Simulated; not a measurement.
# One shape, several levels: triplet H2S

Aim: a comparison of 6 runs (U-wB97M-V/3-21G, U-wB97X/3-21G, UBHLYP/6-31G*, USVWN5/6-31G*, UBCCD(T)/3-21G, UCCSDTQ/6-31G*) of triplet H2S. 

The calculation is run with an electronic-structure code.

56 further runs of the same task are left out: 2 that didn't finish, 54 set aside as unsound or not needed.

**Experimental background.**

For the gas, Raman spectroscopy puts the symmetric stretch ν₁ at 2602 cm⁻¹ at room temperature, in a natural fluid inclusion that also holds CH₄, CO₂ and N₂ [3]. Infrared absorption of H₂S diluted in SF₆ has its characteristic peak at 2625 cm⁻¹ [2]. The first is assigned to ν₁ but lies roughly 10 cm⁻¹ below the value of the isolated molecule, as expected for a dense gas mixture. The second is a maximum within the rotational structure, not a band origin, and does not separate the symmetric from the antisymmetric stretch.

In ice at 10 K, H₂S formed from SO₂ and H atoms absorbs at 2559 cm⁻¹ [1]. A small band at 1860 cm⁻¹ in the deuterium experiment is assigned to the D–S stretch of solid D₂S [1]. Both belong to molecules with neighbours, which lower the stretching frequency, so the gas values suit a free-molecule calculation better. Harmonic S–H frequencies should be expected roughly 4% above the measured fundamentals.

Photofragment excitation of jet-cooled H₂S in argon gives a single rovibronic line, 0₀₀–1₁₀ (upper–lower), at 71877.7 cm⁻¹, and a feature dominated by 1₁₀–0₀₀ at 71916.5 cm⁻¹ [4]. The rotationless band origin lies between them. These lines test energy differences between specific levels, not a vertical excitation energy.

Sources

[1] "Chemical pathways of SO2 with hydrogen atoms on interstellar ice analogues" (2024, arXiv:2411.09129)
[2] "Electrochemical and Infrared Absorption Spectroscopy Detection of SF6 Decomposition Products" (2017, doi:10.3390/s17112627)
[3] "Phase transitions in natural C-O-H-N-S fluid inclusions - implications for gas mixtures and the behavior of solid H2S at low temperatures" (2021, doi:10.1038/s41467-021-27269-6)
[4] "Rotational and nuclear-spin level dependent photodissociation dynamics of H2S" (2021, doi:10.1038/s41467-021-24782-6)

The runs below aren't set against these values.

## Step 1: The structure to begin with

The species is H2S (3 atoms), meant as a triplet with charge 0. As SMILES of the parent species, `S`. Geometry: relaxed at PBE0-D4/def2-TZVP. That shape belongs to the parent species and isn't relaxed for this state.

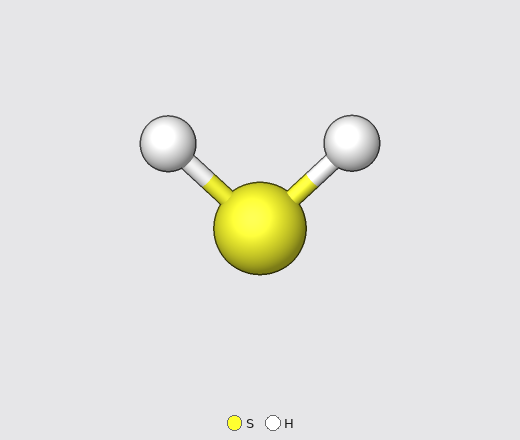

Viewed from a chosen angle; sulfur yellow, hydrogen white.

## Step 2: The energy at U-wB97M-V/3-21G (run 1)

File job.yaml:

```yaml
crystal:
  periodic: [false, false, false]
  atoms:
    - {symbol: S, position_ang: [0.495500, -0.280600, 0.243900]}
    - {symbol: H, position_ang: [0.097900, 0.997700, 0.162400]}
    - {symbol: H, position_ang: [-0.593400, -0.717100, -0.406300]}
basis:
  gaussian:
    orbitals: 3-21G.json
magnetization:
  spin_polarized: true
  initial_magnetization: 2
accuracy: high
total_charge: 0
hamiltonian:
  xc: {name: wB97M-V}
```

The basis set 3-21G is read from a file made from the Basis Set Exchange's data (not shown).

Started as:

```console
$ dft run job.yaml --threads 1 --pin off --max-ram 2610MiB --events-out events.jsonl --progress --plain --runs-dir runs
```

The log of the run:

```text
Warning: RAYON_NUM_THREADS=1 ignored (pool sized by the plan → 1); use --threads N
Functional definition: wB97M-V
  name "wB97M-V"
  parameter omega = 0.3/bohr
  parameter cx = 0.15
  parameter cx01 = 1.007
  parameter cx10 = 0.259
  parameter css00 = 0.443
  parameter css04 = -1.437
  parameter css10 = -4.535
  parameter css20 = -3.390
  parameter css43 = 4.278
  parameter cos00 = 1.000
  parameter cos10 = 1.358
  parameter cos20 = 2.924
  parameter cos21 = -8.812
  parameter cos60 = -1.390
  parameter cos61 = 9.142
  parameter b = 6.0
  parameter c = 0.01
  gx(w, u) = 1 - cx + cx01*u + cx10*w
  gss(w, u) = css00 + css04*u^4 + css10*w + css20*w^2 + css43*w^4*u^3
  gos(w, u) = cos00 + cos10*w + (cos20 + cos21*u)*w^2 + (cos60 + cos61*u)*w^6
  exchange = spin_sum(e_x_unif_sr(omega)*gx(b97_w, b97_u_x)) + cx*exact_x_sr(omega) + exact_x_lr(omega)
  correlation = spin_sum(e_c_pw_mod_same_spin*gss(b97_w, b97_u_same))
      + integral(e_c_pw_mod_opposite_spin*gos(b97_w_opposite, b97_u_opposite)) + vv10(b, c)
315 factors; integrals over basis functions are off by at most 4.1e-9 eV
123 factors; integrals over basis functions are off by at most 1.6e-9 eV
mean field evaluation 1: about -10806.0955 eV, gradient 4.3e0 eV
mean field evaluation 2: about -10806.2520 eV, gradient 9.7e-1 eV
mean field evaluation 4: about -10806.2609 eV, gradient 6.5e-2 eV
mean field evaluation 8: about -10806.2547 eV, gradient 4.6e-3 eV
mean field evaluation 16: about -10806.2547 eV, gradient 1.5e-5 eV
mean field -10806.25469817 eV, -397.1225354154 hartree, gradient 4.0e-8 eV, S^2 2.002575; 2 other end points of the search recorded, 0 dependent functions left out
reference -10806.25470021 eV, -397.1225354900 hartree; 10, 8 occupied and 7, 9 virtual orbitals, 315 factors
Total energy: -10806.25470021 eV, -397.1225354900 hartree
```

Wall time 10 s (1 thread of Arm Neoverse V1, shared host); peak memory 0.31 GiB.

## Step 3: A single-point energy at U-wB97X/3-21G (run 2)

File molecule.yaml:

```yaml
crystal:
  periodic: [false, false, false]
  atoms:
    - {symbol: S, position_ang: [0.495500, -0.280600, 0.243900]}
    - {symbol: H, position_ang: [0.097900, 0.997700, 0.162400]}
    - {symbol: H, position_ang: [-0.593400, -0.717100, -0.406300]}
basis:
  gaussian:
    orbitals: 3-21G.json
magnetization:
  spin_polarized: true
  initial_magnetization: 2
hamiltonian:
  xc: {name: wB97X}
accuracy: high
```

The basis set 3-21G is read from a file made from the Basis Set Exchange's data (not shown).

Started as:

```console
$ dft run molecule.yaml --threads 1 --pin off --max-ram 2610MiB --events-out events.jsonl --progress --plain --runs-dir runs
```

The log of the run:

```text
Warning: RAYON_NUM_THREADS=1 ignored (pool sized by the plan → 1); use --threads N
Functional definition: wB97X
  name "wB97X"
[... 1 set-up line as earlier in the session ...]
  parameter cx = 0.157706
  parameter cx1 = 0.726479
  parameter cx2 = 1.04760
  parameter cx3 = -5.70635
  parameter cx4 = 13.2794
  parameter css1 = -4.33879
  parameter css2 = 18.2308
  parameter css3 = -31.7430
  parameter css4 = 17.2901
  parameter cos1 = 2.37031
  parameter cos2 = -11.3995
  parameter cos3 = 6.58405
  parameter cos4 = -3.78132
  exchange = spin_sum(e_x_unif_sr(omega)*poly(b97_u_x, 1 - cx, cx1, cx2, cx3, cx4)) + cx*exact_x_sr(omega)
      + exact_x_lr(omega)
  correlation = spin_sum(e_c_pw_same_spin*poly(b97_u_same, 1, css1, css2, css3, css4))
      + integral(e_c_pw_opposite_spin*poly(b97_u_opposite, 1, cos1, cos2, cos3, cos4))
315 factors; integrals over basis functions are off by at most 4.1e-9 eV
123 factors; integrals over basis functions are off by at most 1.6e-9 eV
mean field evaluation 1: about -10806.6491 eV, gradient 4.6e0 eV
mean field evaluation 2: about -10806.8279 eV, gradient 9.9e-1 eV
mean field evaluation 4: about -10806.8374 eV, gradient 8.2e-2 eV
mean field evaluation 8: about -10806.8299 eV, gradient 9.1e-4 eV
mean field evaluation 16: about -10806.8299 eV, gradient 5.0e-6 eV
mean field -10806.82989341 eV, -397.1436734505 hartree, gradient 2.5e-8 eV, S^2 2.003746; 2 other end points of the search recorded, 0 dependent functions left out
reference -10806.82989259 eV, -397.1436734203 hartree; 10, 8 occupied and 7, 9 virtual orbitals, 315 factors
Total energy: -10806.82989259 eV, -397.1436734203 hartree
```

Run time: 5.4 s. Hardware: 1 thread of Arm Neoverse V1, shared host; peak memory 0.25 GiB.

Runs 3 to 5 aren't shown in full; the table further down has their settings and results.

## Step 4: The energy at UCCSDTQ/6-31G(d) (spherical functions) (run 6)

Changes to molecule.yaml since step 3:

```diff
@@ -8,3 +8,3 @@
   gaussian:
-    orbitals: 3-21G.json
+    orbitals: 6-31G_st_-spherical.json
 magnetization:
@@ -12,4 +12,7 @@
   initial_magnetization: 2
-hamiltonian:
-  xc: {name: wB97X}
+correlation:
+  method: ccsdtq
+  frozen_orbitals: {H: 0, S: 5}
 accuracy: high
+scf:
+  omitted_lower_state_checks: [cluster_reference, increment]
```

The basis set 6-31G* is read from a file made from the Basis Set Exchange's data (not shown).

Started as:

```console
$ dft run molecule.yaml --threads 1 --pin off --max-ram 2610MiB --events-out events.jsonl --progress --plain --runs-dir runs
```

The log of the run:

```text
Warning: RAYON_NUM_THREADS=1 ignored (pool sized by the plan → 1); use --threads N
Functional definition: HF
  name "HF"
  exchange = exact_x
  correlation = 0
these checks for a lower state are left out or cut short: cluster_reference, increment
383 factors; integrals over basis functions are off by at most 6.3e-9 eV
mean field evaluation 1: about -10842.2097 eV, gradient 7.5e0 eV
mean field evaluation 2: about -10842.2177 eV, gradient 7.5e0 eV
mean field evaluation 4: about -10842.7401 eV, gradient 8.5e-1 eV
mean field evaluation 8: about -10842.7518 eV, gradient 4.1e-2 eV
mean field evaluation 16: about -10842.6049 eV, gradient 1.3e0 eV
mean field -10842.75180571 eV, -398.4637793787 hartree, gradient 2.8e-8 eV, S^2 2.016821; 2 other end points of the search recorded, 0 dependent functions left out
5 core orbitals not correlated: weight in the atoms' cores, before any rotation towards them, 1.000 or more for the frozen orbitals, at most 0.000 for the correlated occupied ones
reference -10842.75180571 eV, -398.4637793787 hartree; 5, 3 occupied and 12, 14 virtual orbitals, 383 factors
second order -2.75020468 eV of doubles, -0.00000000 eV of singles
cycle   1  -3.22529678 eV  change   -4.8e-1 eV  update   5.2e-2
cycle   2  -3.47942419 eV  change   -2.5e-1 eV  update   2.3e-2
cycle   3  -3.49239931 eV  change   -1.3e-2 eV  update   7.2e-3
cycle   4  -3.49625660 eV  change   -3.9e-3 eV  update   2.9e-3
cycle   5  -3.49569083 eV  change    5.7e-4 eV  update   1.1e-3
cycle   6  -3.49538036 eV  change    3.1e-4 eV  update   3.1e-4
cycle   7  -3.49562546 eV  change   -2.5e-4 eV  update   1.1e-4
cycle   8  -3.49560306 eV  change    2.2e-5 eV  update   4.7e-5
cycle   9  -3.49556728 eV  change    3.6e-5 eV  update   1.9e-5
cycle  10  -3.49558502 eV  change   -1.8e-5 eV  update   8.8e-6
cycle  11  -3.49558410 eV  change    9.2e-7 eV  update   4.9e-6
cycle  12  -3.49558152 eV  change    2.6e-6 eV  update   3.6e-6
cycle  13  -3.49557890 eV  change    2.6e-6 eV  update   2.5e-6
cycle  14  -3.49558110 eV  change   -2.2e-6 eV  update   1.7e-6
cycle  15  -3.49558184 eV  change   -7.4e-7 eV  update   7.5e-7
cycle  16  -3.49558147 eV  change    3.7e-7 eV  update   2.6e-7
cycle  17  -3.49558132 eV  change    1.5e-7 eV  update   8.2e-8
cycle  18  -3.49558128 eV  change    4.2e-8 eV  update   3.2e-8
cycle  19  -3.49558128 eV  change   -1.2e-9 eV  update   1.6e-8
cycle  20  -3.49558128 eV  change   -5.9e-9 eV  update   1.0e-8
cycle  21  -3.49558129 eV  change   -2.9e-9 eV  update   4.6e-9
cycle  22  -3.49558129 eV  change   -1.3e-9 eV  update   1.7e-9
cycle  23  -3.49558129 eV  change  -4.4e-10 eV  update  5.0e-10
Total energy: -10846.24738700 eV, -398.5922396216 hartree
Checks for a lower state left out: cluster_reference, increment
```

Run time: 35 s. Hardware: 1 thread of Arm Neoverse V1, shared host; peak memory 0.27 GiB.

## Step 5: All runs side by side

```tsv
run	level	frozen core orbitals	energy (Eh)	⟨S²⟩	wall time
1	U-wB97M-V/3-21G	–	-397.122535	2.003	10 s
2	U-wB97X/3-21G	–	-397.143673	2.004	5.4 s
3	UBHLYP/6-31G* (spherical functions)	–	-399.146219	2.007	1.4 s
4	USVWN5/6-31G* (spherical functions)	–	-397.745121	2.001	1.2 s
5	UBCCD(T)/3-21G	5	-396.543278	2.013	0.57 s
6	UCCSDTQ/6-31G* (spherical functions)	5	-398.592240	2.017	35 s
```

## Step 6: Results

```
                                          quantity          value
                               run 6: total energy  -398.59224 Eh
run 6: correlation energy (5 core orbitals frozen)     -128.5 mEh
          run 6: ⟨S²⟩ of the reference determinant          2.017
                              run 6: T1 diagnostic          0.011
```

**Reading.** Totals of different functionals can't be ranked against each other. All runs together took 55 s, the longest 35 s.
